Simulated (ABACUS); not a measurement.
Rh: band-structure run

Rh (Fm-3m, 1 atom in the cell), computed with Kohn-Sham DFT of a periodic cell, WC, PseudoDojo NC SR 0.4.1 PBE standard, no spin polarisation (ABACUS 3.10.1).

The structure derives from an entry of the Crystallography Open Database. It belongs to a series of runs on one base structure; here: bands on the converged density.

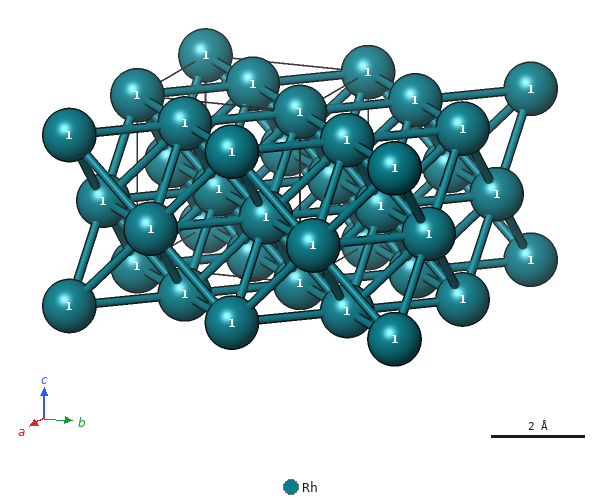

*The structure as given in the input (ball-and-stick view of the cell 4 times as large as that of the calculation, set on its symmetry axes, repeated 2 × 2 × 1, seen slightly off an axis; atoms are numbered from 1 in the order of the input).*

Near neighbours in the crystal (not all of them lie inside the picture): Rh has 12 Rh at 2.68 Å.

**Input file**
```
INPUT_PARAMETERS
suffix              Rh
calculation         nscf
basis_type          pw
pseudo_dir          ./
symmetry            -1
dft_functional      wc
ecutwfc             89.0
pseudo_rcut         10
nspin               1
nbands              19
ks_solver           dav
smearing_method     fd
smearing_sigma      0.00367493
scf_thr             1e-08
scf_nmax            100
mixing_type         broyden
mixing_beta         0.7
init_chg            file
pw_diag_thr         1e-07
out_band            1
kpar                4
```

**File STRU**
```
ATOMIC_SPECIES
Rh 102.9055 Rh.upf

LATTICE_CONSTANT
1.8897261246

LATTICE_VECTORS
-1.8978500000 0.0000000000 1.8978500000
0.0000000000 1.8978500000 1.8978500000
-1.8978500000 1.8978500000 0.0000000000

ATOMIC_POSITIONS
Direct

Rh
0.0
1
0.0000000000 0.0000000000 0.0000000000 1 1 1
```

**File KPT**
```
K_POINTS
12
Line
0.00000000 0.00000000 0.00000000 10 // G
0.50000000 0.00000000 0.50000000 10 // X
0.50000000 0.25000000 0.75000000 10 // W
0.37500000 0.37500000 0.75000000 10 // K
0.00000000 0.00000000 0.00000000 10 // G
0.50000000 0.50000000 0.50000000 10 // L
0.62500000 0.25000000 0.62500000 10 // U
0.50000000 0.25000000 0.75000000 10 // W
0.50000000 0.50000000 0.50000000 10 // L
0.37500000 0.37500000 0.75000000 1 // K
0.62500000 0.25000000 0.62500000 10 // U
0.50000000 0.00000000 0.50000000 1 // X
```

Hardware: 4 threads of AMD EPYC (Zen 4), 16 GiB of memory available, shared host.

Launched with:
```bash
OMP_NUM_THREADS=1 mpirun -np 4 abacus > log
```

**The program's output**
```
ABACUS v3.10.1

               Atomic-orbital Based Ab-initio Computation at UStc

 ------------------------------------------------------------------------------------

 READING GENERAL INFORMATION
                           global_out_dir = OUT.Rh/
                           global_in_card = INPUT
                               pseudo_dir = ./
                              orbital_dir =
                                    DSIZE = 4
                                    GSIZE = 1

 READING UNITCELL INFORMATION
                                    ntype = 1
                  lattice constant (Bohr) = 1.88973
              lattice constant (Angstrom) = 1

 READING ATOM TYPE 1
                               atom label = Rh
                      L=0, number of zeta = 1
                      L=1, number of zeta = 1
                      L=2, number of zeta = 1
             number of atom for this type = 1

                        TOTAL ATOM NUMBER = 1
DIRECT COORDINATES
    atom                   x                   y                   z     mag                  vx                  vy                  vz
taud_Rh1            0.0000000000        0.0000000000        0.0000000000  0.0000        0.0000000000        0.0000000000        0.0000000000

                          Volume (Bohr^3) = 92.2597
                             Volume (A^3) = 13.6715

 Lattice vectors: (Cartesian coordinate: in unit of a_0)
             -1.89785                  +0            +1.89785
                   +0            +1.89785            +1.89785
             -1.89785            +1.89785                  +0
 Reciprocal vectors: (Cartesian coordinate: in unit of 2 pi/a_0)
            -0.263456           -0.263456           +0.263456
            +0.263456           +0.263456           +0.263456
            -0.263456           +0.263456           -0.263456
 The esolver type has been set to : ksdft_pw

                PAO radial cut off (Bohr) = 10

 Read in pseudopotential file is Rh.upf
                     pseudopotential type = NC
          exchange-correlation functional = PBE
                 nonlocal core correction = 1
                        valence electrons = 17
                                     lmax = 2
                           number of zeta = 4
                     number of projectors = 6
                           L of projector = 0
                           L of projector = 0
                           L of projector = 1
                           L of projector = 1
                           L of projector = 2
                           L of projector = 2
 XC functional updated to : wc
          exchange-correlation functional = WC
     initial pseudo atomic orbital number = 10

 SETUP THE ELECTRONS NUMBER
            electron number of element Rh = 17
      total electron number of element Rh = 17
            AUTOSET number of electrons:  = 17
                           occupied bands = 9
                                   NBANDS = 19
                                   NLOCAL = 9

%%%%%%%%%%%%%%%%%%%%%%%%%%%%%%%%%%%%%%%%%%%%%%%%%%%%%%%%%%%%%%%%%%%%%%%%%%%%%%%%%%%%%%%%%%%%%%%%%%%%%%%%%%
 Warning: the number of valence electrons in pseudopotential > 9 for Rh: [Kr] 4d8 5s1
 Pseudopotentials with additional electrons can yield (more) accurate outcomes, but may be less efficient.
 If you're confident that your chosen pseudopotential is appropriate, you can safely ignore this warning.
%%%%%%%%%%%%%%%%%%%%%%%%%%%%%%%%%%%%%%%%%%%%%%%%%%%%%%%%%%%%%%%%%%%%%%%%%%%%%%%%%%%%%%%%%%%%%%%%%%%%%%%%%%

 SETUP THE PLANE WAVE BASIS
 energy cutoff for charge/potential (unit:Ry) = 356
            fft grid for charge/potential = [ 32, 32, 32 ]
                        fft grid division = [ 1, 1, 1 ]
        big fft grid for charge/potential = [ 32, 32, 32 ]
                                     nbxx = 32768
                                     nrxx = 32768

 SETUP PLANE WAVES FOR CHARGE/POTENTIAL
                    number of plane waves = 10417
                         number of sticks = 637

 PARALLEL PW FOR CHARGE/POTENTIAL
     PROC   COLUMNS(POT)             PW
        1            637          10417
 --------------- sum -------------------
        1            637          10417
                            number of |g| = 156
                                  max |g| = 31.9282
                                  min |g| = 0

----------- Double Check Mixing Parameters Begin ------------
mixing_type: broyden
mixing_beta: 0.7
mixing_gg0: 1
mixing_gg0_min: 0.1
mixing_ndim: 8
----------- Double Check Mixing Parameters End ------------

 SETUP K-POINTS
                                    nspin = 1
                                   nkstot = 102
K-POINTS DIRECT COORDINATES
 KPOINTS    DIRECT_X    DIRECT_Y    DIRECT_Z  WEIGHT
       1  0.00000000  0.00000000  0.00000000  1.0000
       2  0.05000000  0.00000000  0.05000000  1.0000
       3  0.10000000  0.00000000  0.10000000  1.0000
       4  0.15000000  0.00000000  0.15000000  1.0000
       5  0.20000000  0.00000000  0.20000000  1.0000
       6  0.25000000  0.00000000  0.25000000  1.0000
       7  0.30000000  0.00000000  0.30000000  1.0000
       8  0.35000000  0.00000000  0.35000000  1.0000
       9  0.40000000  0.00000000  0.40000000  1.0000
      10  0.45000000  0.00000000  0.45000000  1.0000
      11  0.50000000  0.00000000  0.50000000  1.0000
      12  0.50000000  0.02500000  0.52500000  1.0000
      13  0.50000000  0.05000000  0.55000000  1.0000
      14  0.50000000  0.07500000  0.57500000  1.0000
      15  0.50000000  0.10000000  0.60000000  1.0000
      16  0.50000000  0.12500000  0.62500000  1.0000
      17  0.50000000  0.15000000  0.65000000  1.0000
      18  0.50000000  0.17500000  0.67500000  1.0000
      19  0.50000000  0.20000000  0.70000000  1.0000
      20  0.50000000  0.22500000  0.72500000  1.0000
      21  0.50000000  0.25000000  0.75000000  1.0000
      22  0.48750000  0.26250000  0.75000000  1.0000
      23  0.47500000  0.27500000  0.75000000  1.0000
      24  0.46250000  0.28750000  0.75000000  1.0000
      25  0.45000000  0.30000000  0.75000000  1.0000
      26  0.43750000  0.31250000  0.75000000  1.0000
      27  0.42500000  0.32500000  0.75000000  1.0000
      28  0.41250000  0.33750000  0.75000000  1.0000
      29  0.40000000  0.35000000  0.75000000  1.0000
      30  0.38750000  0.36250000  0.75000000  1.0000
[... 72 further k points ...]

           k-point number in this process = 26
       minimum distributed K point number = 25

[... K-POINTS CARTESIAN COORDINATES: 26 rows ...]

[... K-POINTS DIRECT COORDINATES: 26 rows ...]

 SETUP PLANE WAVES FOR WAVE FUNCTIONS
     energy cutoff for wavefunc (unit:Ry) = 89
              fft grid for wave functions = [ 32, 32, 32 ]
                    number of plane waves = 1807
                         number of sticks = 199

 PARALLEL PW FOR WAVE FUNCTIONS
     PROC   COLUMNS(POT)             PW
        1            199           1807
 --------------- sum -------------------
        1            199           1807

 SETUP NONLOCAL PSEUDOPOTENTIALS IN PLANE WAVE BASIS
 Rh non-local projectors:
 projector 1 L=0
 projector 2 L=0
 projector 3 L=1
 projector 4 L=1
 projector 5 L=2
 projector 6 L=2
      TOTAL NUMBER OF NONLOCAL PROJECTORS = 18

 Init Non-Local PseudoPotential table :
 Init Non-Local-Pseudopotential done.

                                     npwx = 1316

 Make real space PAO into reciprocal space.
       max mesh points in Pseudopotential = 1001
     dq(describe PAO in reciprocal space) = 0.01
                                    max q = 1136

 number of pseudo atomic orbitals for Rh is 4
WARNING: norm of atomic wavefunction # 3 of atomic type Rh is 0.999998, renormalized
WARNING: norm of atomic wavefunction # 4 of atomic type Rh is 0.999701, renormalized

 -------------------------------------------
 NONSELF-CONSISTENT
 -------------------------------------------
                                 init_chg = file
 try to read charge from file
 Read in the charge density: OUT.Rh//Rh-CHARGE-DENSITY.restart

 PW ALGORITHM --------------- ION=   1  ELEC=   1--------------------------------
 k(1/102) Iter steps (avg)=14 threshold=1e-07
 k(2/102) Iter steps (avg)=17 threshold=1e-07
 k(3/102) Iter steps (avg)=10 threshold=1e-07
 k(4/102) Iter steps (avg)=10 threshold=1e-07
 k(5/102) Iter steps (avg)=10 threshold=1e-07
 k(6/102) Iter steps (avg)=10 threshold=1e-07
 k(7/102) Iter steps (avg)=13 threshold=1e-07
 k(8/102) Iter steps (avg)=17 threshold=1e-07
 k(9/102) Iter steps (avg)=19 threshold=1e-07
 k(10/102) Iter steps (avg)=14 threshold=1e-07
 k(11/102) Iter steps (avg)=18 threshold=1e-07
 k(12/102) Iter steps (avg)=18 threshold=1e-07
 k(13/102) Iter steps (avg)=19 threshold=1e-07
 k(14/102) Iter steps (avg)=21 threshold=1e-07
 k(15/102) Iter steps (avg)=20 threshold=1e-07
 k(16/102) Iter steps (avg)=19 threshold=1e-07
 k(17/102) Iter steps (avg)=20 threshold=1e-07
 k(18/102) Iter steps (avg)=17 threshold=1e-07
 k(19/102) Iter steps (avg)=19 threshold=1e-07
 k(20/102) Iter steps (avg)=19 threshold=1e-07
 k(21/102) Iter steps (avg)=18 threshold=1e-07
 k(22/102) Iter steps (avg)=18 threshold=1e-07
 k(23/102) Iter steps (avg)=18 threshold=1e-07
 k(24/102) Iter steps (avg)=16 threshold=1e-07
 k(25/102) Iter steps (avg)=18 threshold=1e-07
 k(26/102) Iter steps (avg)=19 threshold=1e-07
[... levels at 26 k points of this process ...]

 Density error is 0.00000000000
                          Error Threshold = 1.00000000000e-07
----------------------------------------------------------
     Energy           Rydberg                 eV
----------------------------------------------------------
 E_KohnSham     -234.4352649800      -3189.6554158674
 E_KS(sigma->0) -234.4343314192      -3189.6427141216
 E_Harris       -234.4352649800      -3189.6554158674
 E_band         -5.8668178459        -79.8221518318
 E_one_elec     -49.4544796746       -672.8627152000
 E_Hartree      37.4776015479        509.9089284252
 E_xc           -37.7282462476       -513.3191245146
 E_Ewald        -184.7282734841      -2513.3571010863
 E_entropy(-TS) -0.0018671215        -0.0254034917
 E_descf        0.0000000000         0.0000000000
 E_exx          0.0000000000         0.0000000000
 E_Fermi        1.7006036700         23.1378999522
----------------------------------------------------------

 charge density convergence is achieved
 final etot is -3189.6554159 eV
 EFERMI = 23.137899952 eV

 STATE ENERGY(eV) AND OCCUPATIONS    NSPIN == 1
 1/26 kpoint (Cartesian) = 0.0000 0.0000 0.0000 (1291 pws)
       1       -56.1922      0.0196078
       2       -23.6455      0.0196078
       3       -23.6455      0.0196078
       4       -23.6455      0.0196078
       5        14.6301      0.0196078
       6        19.5752      0.0196078
       7        19.5752      0.0196078
       8        19.5752      0.0196078
       9        21.7070      0.0196078
      10        21.7070      0.0196078
      11        38.8296        0.00000
      12        44.2536        0.00000
      13        44.2536        0.00000
      14        44.2536        0.00000
      15        49.9198        0.00000
      16        54.9221        0.00000
      17        54.9221        0.00000
      18        54.9221        0.00000
      19        61.1399        0.00000

 2/26 kpoint (Cartesian) = -0.026346 0.0000 0.0000 (1307 pws)
       1       -56.1884      0.0196078
       2       -23.6640      0.0196078
       3       -23.6524      0.0196078
       4       -23.6524      0.0196078
       5        14.7656      0.0196078
       6        19.4840      0.0196078
       7        19.6451      0.0196078
       8        19.6451      0.0196078
       9        21.6096      0.0196078
      10        21.7414      0.0196078
      11        39.0274        0.00000
      12        43.7957        0.00000
      13        44.2732        0.00000
      14        44.2732        0.00000
      15        50.8004        0.00000
      16        54.1615        0.00000
      17        54.1615        0.00000
      18        55.0096        0.00000
      19        59.6100        0.00000

 3/26 kpoint (Cartesian) = -0.052691 0.0000 0.0000 (1299 pws)
       1       -56.1775      0.0196078
       2       -23.7174      0.0196078
       3       -23.6722      0.0196078
       4       -23.6722      0.0196078
       5        15.1590      0.0196078
       6        19.2275      0.0196078
       7        19.8531      0.0196078
       8        19.8531      0.0196078
       9        21.3407      0.0196078
      10        21.8419      0.0196078
      11        39.5948        0.00000
      12        42.9419        0.00000
      13        44.2482        0.00000
      14        44.2482        0.00000
      15        52.7265        0.00000
      16        52.7265        0.00000
      17        52.8835        0.00000
      18        55.2775        0.00000
      19        56.8716        0.00000

 4/26 kpoint (Cartesian) = -0.079037 0.0000 0.0000 (1307 pws)
       1       -56.1605      0.0196078
       2       -23.7994      0.0196078
       3       -23.7030      0.0196078
       4       -23.7030      0.0196078
       5        15.7615      0.0196078
       6        18.8501      0.0196078
       7        20.1933      0.0196078
       8        20.1933      0.0196078
       9        20.9766      0.0196078
      10        22.0014      0.0196078
      11        40.4600        0.00000
      12        42.1941        0.00000
      13        43.9174        0.00000
      14        43.9174        0.00000
      15        51.6300        0.00000
      16        51.6300        0.00000
      17        53.8433        0.00000
      18        55.6567        0.00000
      19        55.7415        0.00000

 5/26 kpoint (Cartesian) = -0.10538 0.0000 0.0000 (1307 pws)
       1       -56.1390      0.0196078
       2       -23.9010      0.0196078
       3       -23.7417      0.0196078
       4       -23.7417      0.0196078
       5        16.4535      0.0196078
       6        18.4072      0.0196078
       7        20.6547      0.0196078
       8        20.6547      0.0196078
       9        20.6775      0.0196078
      10        22.2076      0.0196078
      11        41.5210        0.00000
      12        41.6454        0.00000
      13        43.0034        0.00000
      14        43.0034        0.00000
      15        51.0020        0.00000
      16        51.4221        0.00000
      17        51.4221        0.00000
      18        56.4283        0.00000
      19        58.5916        0.00000

 6/26 kpoint (Cartesian) = -0.13173 0.0000 0.0000 (1299 pws)
       1       -56.1152      0.0196078
       2       -24.0115      0.0196078
       3       -23.7845      0.0196078
       4       -23.7845      0.0196078
       5        16.9773      0.0196078
       6        17.9519      0.0196078
       7        20.7416      0.0196078
       8        21.2184      0.0196078
       9        21.2184      0.0196078
      10        22.4433      0.0196078
      11        41.1600        0.00000
      12        41.5871        0.00000
      13        41.5871        0.00000
      14        42.6594        0.00000
      15        48.4353        0.00000
      16        52.1356        0.00000
      17        52.1356        0.00000
      18        57.3718        0.00000
      19        58.1090        0.00000

[... levels at 20 further k points ...]

 --------------------------------------------
 !FINAL_ETOT_IS -3189.655415867412 eV
 --------------------------------------------

 Output bands in file: OUT.Rh/BANDS_1.dat
```

**Standard output**
```
ABACUS v3.10.1

               Atomic-orbital Based Ab-initio Computation at UStc

 dft_functional readin is: wc
 dft_functional in pseudopot file is: PBE
 Please make sure this is what you need

%%%%%%%%%%%%%%%%%%%%%%%%%%%%%%%%%%%%%%%%%%%%%%%%%%%%%%%%%%%%%%%%%%%%%%%%%%%%%%%%%%%%%%%%%%%%%%%%%%%%%%%%%
 Warning: the number of valence electrons in pseudopotential > 9 for Rh: [Kr] 4d8 5s1
 Pseudopotentials with additional electrons can yield (more) accurate outcomes, but may be less efficient.
 If you're confident that your chosen pseudopotential is appropriate, you can safely ignore this warning.
%%%%%%%%%%%%%%%%%%%%%%%%%%%%%%%%%%%%%%%%%%%%%%%%%%%%%%%%%%%%%%%%%%%%%%%%%%%%%%%%%%%%%%%%%%%%%%%%%%%%%%%%%

 UNIFORM GRID DIM        : 32 * 32 * 32
 UNIFORM GRID DIM(BIG)   : 32 * 32 * 32
 ---------------------------------------------------------
 ---------------------------------------------------------
 SPIN    KPOINTS         PROCESSORS  THREADS
 1       102             4           4
 ---------------------------------------------------------
 Use plane wave basis
 ---------------------------------------------------------
 ELEMENT NATOM       XC
 Rh      1
 ---------------------------------------------------------
 Initial plane wave basis and FFT box
 ---------------------------------------------------------
 -------------------------------------------
 NONSELF-CONSISTENT :
 -------------------------------------------
 START CHARGE      : file
 ITER       ETOT/eV          EDIFF/eV         DRHO     TIME/s
 DA1     -3.18965542e+03   0.00000000e+00   0.0000e+00   2.15
```

**Results in brief**

```tsv
quantity	value
outcome	converged
space group (tolerance 0.01 Å)	Fm-3m (225)
electrons treated	17
Fermi energy of the self-consistent step	22.740 eV
wall time	2.5 s (CPU time 9.8 s)
peak memory	0.36 GiB
```
